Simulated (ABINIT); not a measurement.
# PbSe (Clausthalite): G0W0 in ABINIT against the exchange cutoff

How does the gap of PbSe (Clausthalite) converge in the exchange cutoff?

Program: ABINIT 10.8.3. Level of theory: PBE and many-body steps on it, plane waves. Results are calculated unless marked as measured.

## (1) Starting point

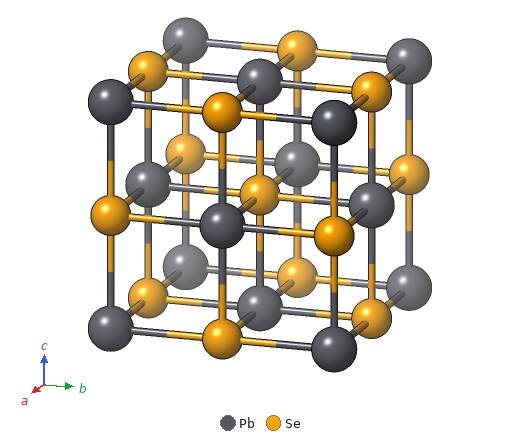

Start, viewed slightly off an axis; lead dark grey, selenium orange. This picture shows the conventional cell, with its axes. Some periodic images of atoms are drawn too.

The cell and positions come from the Crystallography Open Database and are kept as given unless a step says otherwise. Spin-orbit coupling is left out unless a step names it.

## (2) Screening, 4×4×4 mesh, 145 bands, screening to 195.9 eV

This step: ABINIT 10.8.3; RPA screening on PBE, plane waves, norm-conserving pseudopotentials.

The RPA dielectric matrix is built and inverted for each q.

run.abi reads:

```
acell 3*1.0 Angstrom
rprim 
  -0.000000000000 3.060650000000 3.060650000000
  3.060650000000 0.000000000000 3.060650000000
  3.060650000000 3.060650000000 -0.000000000000
ntypat 2
znucl 82 34
natom 2
typat 1 2
xred 
  0.000000000000 0.000000000000 0.000000000000
  0.500000000000 0.500000000000 0.500000000000
pp_dirpath "pseudos"
pseudos "Pb.upf, Se.upf"
ecut 39
ngkpt 4 4 4
nshiftk 1
shiftk 0 0 0
kptopt 1
chksymbreak 0
istwfk *1
occopt 1
irdwfk 1
optdriver 3
nband 145
ecuteps 7.2
inclvkb 2
awtr 1
symchi 1
indata_prefix "in"
outdata_prefix "out"
tmpdata_prefix "tmp"
```

On the command line:

```
$ OMP_NUM_THREADS=1 mpirun -n 8 abinit run.abi > log
```

Log:

```text
.Version 10.8.3 of ABINIT. v10.8.2 released Aug 2026.

 Symmetries : space group Fm -3 m (#225); Bravais cF (face-center cubic)
[... echo of the input left out ...]
== DATASET  1 ==================================================================
-   mpi_nproc: 8, omp_nthreads: 1 (-1 if OMP is not activated)

--- !DatasetInfo
iteration_state: {dtset: 1, }
dimensions: {natom: 2, nkpt: 8, mband: 145, nsppol: 1, nspinor: 1, nspden: 1, mpw: 4573, }
cutoff_energies: {ecut:  39.0, pawecutdg:  -1.0, }
electrons: {nelect:   3.00000000E+01, charge:   0.00000000E+00, occopt:   1.00000000E+00, tsmear:   1.00000000E-02, }

 SCREENING: Calculation of the susceptibility and dielectric matrices

 Based on a program developped by R.W. Godby, V. Olevano, G. Onida, and L. Reining.
 Incorporated in ABINIT by V. Olevano, G.-M. Rignanese, and M. Torrent.
.Using double precision arithmetic ; gwpc =  8

[... cell and pseudopotentials left out ...]
--------------------------------------------------------------------------------

 ==== K-mesh for the wavefunctions ====
 Number of points in the irreducible wedge :     8
[... list of points left out ...]
 Together with 48 symmetry operations and time-reversal symmetry
 yields    64 points in the full Brillouin Zone.

 ==== Q-mesh for the screening function ====
 Number of points in the irreducible wedge :     8
[... list of points left out ...]
 Together with 48 symmetry operations and time-reversal symmetry
 yields    64 points in the full Brillouin Zone.

 setmesh: FFT mesh size selected  =    36x   36x   36
          total number of points  =        46656

 vcoul_init : cutoff-mode = AUXILIARY_FUNCTION
 q-points for optical limit:   1
     1)      0.000010    0.000020    0.000030

- screening: taking advantage of time-reversal symmetry
- Maximum band index for partially occupied states nbvw = 15
- Remaining bands to be divided among processors   nbcw = 130
- Number of bands treated by each node ~16

 Number of electrons calculated from density =   30.0000; Expected =   30.0000
 average of density, n =  0.077527
 r_s =    1.4549
 omega_plasma =   26.8585 [eV]

 calculating chi0 at frequencies [eV] :
  1    0.000000E+00    0.000000E+00
  2    0.000000E+00    2.685854E+01

--------------------------------------------------------------------------------
  q-point number  1        q = ( 0.000000, 0.000000, 0.000000) [r.l.u.]
--------------------------------------------------------------------------------
[... chi0 elements left out ...]
 For q-point:  0.000010 0.000020 0.000030
  dielectric constant = 106.2329
  dielectric constant without local fields = 116.5129

  Average fulfillment of the sum rule on Im[epsilon] for q-point    1 :     86.50  [%]
[... wings left out ...]
  q-point number  2        q = ( 0.250000, 0.000000, 0.000000) [r.l.u.]
--------------------------------------------------------------------------------
[... chi0 elements left out ...]
  Average fulfillment of the sum rule on Im[epsilon] for q-point    2 :    110.20  [%]

 [... 6 further q-points ...]
```

Run time: 79 s. Hardware: 8 MPI ranks of Intel Xeon Platinum 8259CL at 2.50GHz (Skylake/Cascade Lake), shared host; peak memory 2.5 GiB.

Numbers from this step:

```yaml
eps_infinity_with_local_fields_on_this_mesh_along_the_program_s_q_direction: 106.2
the_same_without_local_fields: 116.5
plasma_frequency: 26.86 eV
plane_waves_in_the_screening_matrix: 339
```

Local fields lower ε∞ by 9 %. The value itself is an artefact of the mesh, where one narrow direct gap carries too much weight.

## (3) 3.9 Ha

This step: G0W0 on PBE, plane waves, norm-conserving pseudopotentials.

Edit run.abi of step 2 so:

```diff
@@ -23,8 +23,17 @@
 irdwfk 1
-optdriver 3
+optdriver 4
 nband 145
+gwcalctyp 0
+ecutsigx 3.9
+symsigma 1
+nkptgw 2
+kptgw 
+  0.5000000000 0.0000000000 0.0000000000
+  0.0000000000 0.0000000000 0.0000000000
+bdgw 
+  13 18
+  13 18
 ecuteps 7.2
-inclvkb 2
-awtr 1
-symchi 1
+irdscr 1
+ppmodel 1
 indata_prefix "in"
```

Log:

```text
.Version 10.8.3 of ABINIT. v10.8.2 released Aug 2026.

 Symmetries : space group Fm -3 m (#225); Bravais cF (face-center cubic)
[... echo of the input left out ...]
== DATASET  1 ==================================================================
-   mpi_nproc: 8, omp_nthreads: 1 (-1 if OMP is not activated)

--- !DatasetInfo
iteration_state: {dtset: 1, }
dimensions: {natom: 2, nkpt: 8, mband: 145, nsppol: 1, nspinor: 1, nspden: 1, mpw: 4573, }
cutoff_energies: {ecut:  39.0, pawecutdg:  -1.0, }
electrons: {nelect:   3.00000000E+01, charge:   0.00000000E+00, occopt:   1.00000000E+00, tsmear:   1.00000000E-02, }

 SIGMA: Calculation of the GW corrections

 Based on a program developped by R.W. Godby, V. Olevano, G. Onida, and L. Reining.
 Incorporated in ABINIT by V. Olevano, G.-M. Rignanese, and M. Torrent.
.Using double precision arithmetic ; gwpc =  8

[... cell and pseudopotentials left out ...]
--------------------------------------------------------------------------------

 ==== K-mesh for the wavefunctions ====
 Number of points in the irreducible wedge :     8
[... list of points left out ...]
 Together with 48 symmetry operations and time-reversal symmetry
 yields    64 points in the full Brillouin Zone.

 ==== Q-mesh for screening function ====
 Number of points in the irreducible wedge :     8
[... list of points left out ...]
 Together with 48 symmetry operations and time-reversal symmetry
 yields    64 points in the full Brillouin Zone.

 vcoul_init : cutoff-mode = AUXILIARY_FUNCTION
 q-points for optical limit:   1
     1)      0.000010    0.000020    0.000030
 setmesh: FFT mesh size selected  =    30x   30x   30
          total number of points  =        27000

 Number of electrons calculated from density =   30.0000; Expected =   30.0000
 average of density, n =  0.077527
 r_s =    1.4549
 omega_plasma =   26.8585 [eV]

 === KS Band Gaps ===
  >>>> For spin  1
   Minimum direct gap =   0.2973 [eV], located at k-point      :   0.5000  0.0000  0.0000
   Fundamental gap    =   0.2973 [eV], Top of valence bands at :   0.5000  0.0000  0.0000
                                       Bottom of conduction at :   0.5000  0.0000  0.0000
 SIGMA fundamental parameters:
 PLASMON POLE MODEL  1
 number of plane-waves for SigmaX                  137
 number of plane-waves for SigmaC and W            137
 number of plane-waves for wavefunctions          4573
 number of bands                                   145
 number of independent spin polarizations            1
 number of spinorial components                      1
 number of k-points in IBZ                           8
 number of q-points in IBZ                           8
 number of symmetry operations                      48
 number of k-points in BZ                           64
 number of q-points in BZ                           64
 number of frequencies for dSigma/dE                 9
 frequency step for dSigma/dE [eV]                0.25
 number of omega for Sigma on real axis              0
 max omega for Sigma on real axis  [eV]           0.00
 zcut for avoiding poles [eV]                     0.10

 EPSILON^-1 parameters (SCR file):
 dimension of the eps^-1 matrix on file            339
 dimension of the eps^-1 matrix used               137
 number of plane-waves for wavefunctions          4573
 number of bands                                   145
 number of q-points in IBZ                           8
 number of frequencies                               2
 number of real frequencies                          1
 number of imag frequencies                          1

 matrix elements of self-energy operator (all in [eV])

 Perturbative Calculation

--- !SelfEnergy_ee
iteration_state: {dtset: 1, }
kpoint     : [   0.500,    0.000,    0.000, ]
spin       : 1
KS_gap     :    0.297
QP_gap     :    0.378
Delta_QP_KS:    0.081
data: !SigmaeeData |
     Band     E0 <VxcDFT>   SigX SigC(E0)      Z dSigC/dE  Sig(E)    E-E0       E
       13   2.816 -13.265 -15.664   2.141   0.781  -0.281 -13.466  -0.201   2.614
       14   2.816 -13.265 -15.664   2.141   0.781  -0.281 -13.466  -0.201   2.614
       15   4.283 -13.743 -14.844   1.012   0.792  -0.262 -13.814  -0.070   4.213
       16   4.580  -9.980  -6.842  -3.126   0.807  -0.240  -9.970   0.010   4.591
       17   5.984 -10.238  -7.265  -3.228   0.805  -0.243 -10.443  -0.205   5.780
       18   5.984 -10.238  -7.265  -3.228   0.805  -0.243 -10.443  -0.205   5.780

--- !SelfEnergy_ee
iteration_state: {dtset: 1, }
kpoint     : [   0.000,    0.000,    0.000, ]
spin       : 1
KS_gap     :    6.584
QP_gap     :    6.901
Delta_QP_KS:    0.317
data: !SigmaeeData |
     Band     E0 <VxcDFT>   SigX SigC(E0)      Z dSigC/dE  Sig(E)    E-E0       E
[...]
16   8.998 -11.271  -7.260  -4.157   0.786  -0.272 -11.386  -0.115   8.883
       17   8.998 -11.271  -7.260  -4.157   0.786  -0.272 -11.386  -0.115   8.883
       18   8.998 -11.271  -7.260  -4.157   0.786  -0.272 -11.386  -0.115   8.883

== END DATASET(S) ==============================================================
================================================================================

 -outvars: echo values of variables after computation  --------
           etotal      0.0000000000E+00
            nband         145
             nkpt           8
          spgroup         225
 [... the other variables as echoed above ...]

 Calculation completed.
```

The job ended after 7.5 s (8 MPI ranks; peak memory 1.4 GiB).

Numbers from this step:

- G0W0 gap on the points computed: 0.3780 eV
- starting gap on the mesh: 0.2973 eV
- k of the valence top: 0.5, 0, 0
- k of the conduction bottom: 0.5, 0, 0
- Z at the valence top: 0.792
- Z at the conduction bottom: 0.807
- least direct G0W0 gap on the computed points: 0.3780 eV

## (4) 7.8 Ha

Edit run.abi of step 3 so:

```diff
@@ -26,3 +26,3 @@
 gwcalctyp 0
-ecutsigx 3.9
+ecutsigx 7.8
 symsigma 1
```

Log:

```text
.Version 10.8.3 of ABINIT. v10.8.2 released Aug 2026.

 Symmetries : space group Fm -3 m (#225); Bravais cF (face-center cubic)
[... echo of the input left out ...]
== DATASET  1 ==================================================================
-   mpi_nproc: 8, omp_nthreads: 1 (-1 if OMP is not activated)

--- !DatasetInfo
iteration_state: {dtset: 1, }
dimensions: {natom: 2, nkpt: 8, mband: 145, nsppol: 1, nspinor: 1, nspden: 1, mpw: 4573, }
cutoff_energies: {ecut:  39.0, pawecutdg:  -1.0, }
electrons: {nelect:   3.00000000E+01, charge:   0.00000000E+00, occopt:   1.00000000E+00, tsmear:   1.00000000E-02, }

 SIGMA: Calculation of the GW corrections

 Based on a program developped by R.W. Godby, V. Olevano, G. Onida, and L. Reining.
 Incorporated in ABINIT by V. Olevano, G.-M. Rignanese, and M. Torrent.
.Using double precision arithmetic ; gwpc =  8

[... cell and pseudopotentials left out ...]
--------------------------------------------------------------------------------

 ==== K-mesh for the wavefunctions ====
 Number of points in the irreducible wedge :     8
[... list of points left out ...]
 Together with 48 symmetry operations and time-reversal symmetry
 yields    64 points in the full Brillouin Zone.

 ==== Q-mesh for screening function ====
 Number of points in the irreducible wedge :     8
[... list of points left out ...]
 Together with 48 symmetry operations and time-reversal symmetry
 yields    64 points in the full Brillouin Zone.

 vcoul_init : cutoff-mode = AUXILIARY_FUNCTION
 q-points for optical limit:   1
     1)      0.000010    0.000020    0.000030
 setmesh: FFT mesh size selected  =    36x   36x   36
          total number of points  =        46656

 Number of electrons calculated from density =   30.0000; Expected =   30.0000
[...]
number of omega for Sigma on real axis              0
 max omega for Sigma on real axis  [eV]           0.00
 zcut for avoiding poles [eV]                     0.10

 EPSILON^-1 parameters (SCR file):
 dimension of the eps^-1 matrix on file            339
 dimension of the eps^-1 matrix used               339
 number of plane-waves for wavefunctions          4573
 number of bands                                   145
 number of q-points in IBZ                           8
 number of frequencies                               2
 number of real frequencies                          1
 number of imag frequencies                          1

 matrix elements of self-energy operator (all in [eV])

 Perturbative Calculation

--- !SelfEnergy_ee
iteration_state: {dtset: 1, }
kpoint     : [   0.500,    0.000,    0.000, ]
spin       : 1
KS_gap     :    0.297
QP_gap     :    0.639
Delta_QP_KS:    0.341
data: !SigmaeeData |
     Band     E0 <VxcDFT>   SigX SigC(E0)      Z dSigC/dE  Sig(E)    E-E0       E
       13   2.816 -13.265 -16.232   2.101   0.780  -0.283 -13.940  -0.675   2.140
       14   2.816 -13.265 -16.232   2.101   0.780  -0.283 -13.940  -0.675   2.140
       15   4.283 -13.743 -15.535   0.950   0.791  -0.264 -14.409  -0.666   3.617
[...]
--- !SelfEnergy_ee
iteration_state: {dtset: 1, }
kpoint     : [   0.000,    0.000,    0.000, ]
spin       : 1
KS_gap     :    6.584
QP_gap     :    7.045
Delta_QP_KS:    0.462
data: !SigmaeeData |
     Band     E0 <VxcDFT>   SigX SigC(E0)      Z dSigC/dE  Sig(E)    E-E0       E
[...]
17   8.998 -11.271  -7.577  -4.176   0.785  -0.273 -11.649  -0.378   8.620
       18   8.998 -11.271  -7.577  -4.176   0.785  -0.273 -11.649  -0.378   8.620

== END DATASET(S) ==============================================================
================================================================================

 -outvars: echo values of variables after computation  --------
           etotal      0.0000000000E+00
            nband         145
             nkpt           8
          spgroup         225
 [... the other variables as echoed above ...]

 Calculation completed.
```

Elapsed: 20 s, on 8 MPI ranks; peak memory 2.3 GiB; 2.6 min of CPU time.

This step gave:

```yaml
g0w0_gap_on_the_points_computed: 0.6390 eV
starting_gap_on_the_mesh: 0.2973 eV
k_of_the_valence_top: 0.5, 0, 0
k_of_the_conduction_bottom: 0.5, 0, 0
z_at_the_valence_top: 0.791
z_at_the_conduction_bottom: 0.806
least_direct_g0w0_gap_on_the_computed_points: 0.6390 eV
```

## (5) 15.6 Ha

The self-energy is evaluated for the states that the input lists, and the levels follow from it, in one-shot runs by the linearised quasiparticle equation.

Edit run.abi of step 4 so:

```diff
@@ -26,3 +26,3 @@
 gwcalctyp 0
-ecutsigx 7.8
+ecutsigx 15.6
 symsigma 1
```

Log:

```text
.Version 10.8.3 of ABINIT. v10.8.2 released Aug 2026.

 Symmetries : space group Fm -3 m (#225); Bravais cF (face-center cubic)
[... echo of the input left out ...]
== DATASET  1 ==================================================================
-   mpi_nproc: 8, omp_nthreads: 1 (-1 if OMP is not activated)

--- !DatasetInfo
iteration_state: {dtset: 1, }
dimensions: {natom: 2, nkpt: 8, mband: 145, nsppol: 1, nspinor: 1, nspden: 1, mpw: 4573, }
cutoff_energies: {ecut:  39.0, pawecutdg:  -1.0, }
[...]
Band     E0 <VxcDFT>   SigX SigC(E0)      Z dSigC/dE  Sig(E)    E-E0       E
[...]
17   8.998 -11.271  -7.651  -4.176   0.785  -0.273 -11.707  -0.436   8.562
       18   8.998 -11.271  -7.651  -4.176   0.785  -0.273 -11.707  -0.436   8.562

== END DATASET(S) ==============================================================
================================================================================

 -outvars: echo values of variables after computation  --------
           etotal      0.0000000000E+00
            nband         145
             nkpt           8
          spgroup         225
 [... the other variables as echoed above ...]

 Calculation completed.
```

The job ended after 21 s (8 MPI ranks; peak memory 2.3 GiB; 2.7 min of CPU time).

This step gave:

- G0W0 gap on the points computed: 0.6990 eV
- starting gap on the mesh: 0.2973 eV
- k of the valence top: 0.5, 0, 0
- k of the conduction bottom: 0.5, 0, 0
- least direct G0W0 gap on the computed points: 0.6990 eV

The gap on the mesh goes from 0.30 eV to 0.70 eV, a correction of +0.40 eV.

(Continued in part 2 of 2.)

[Paths, hosts, dates, memory and timing lines, banners, echoed tables and standing remarks are left out of the program output.]

[Logs are printed without paths, hosts, clocks, repeated set-up lines and the standing remarks that a program may print on its own settings, such as how far it seeks lower states.]

[Runs of the session that timed out or met a known fault of the program may be left out.]

[Hosts, paths, dates, database ids (printed as entryN), source tags and the programs' standing remarks are cut or masked in the printed files.]

[G0W0 gaps are taken among the corrected bands and points alone; a level outside them can change the order at an edge.]

[Where the unnamed code stands beside ABINIT at settings called matched, ABINIT's density can come from a denser mesh and the files from another edition; pairs whose starting gaps differed by over 0.03 eV were left out, so agreement reads better than it is.]
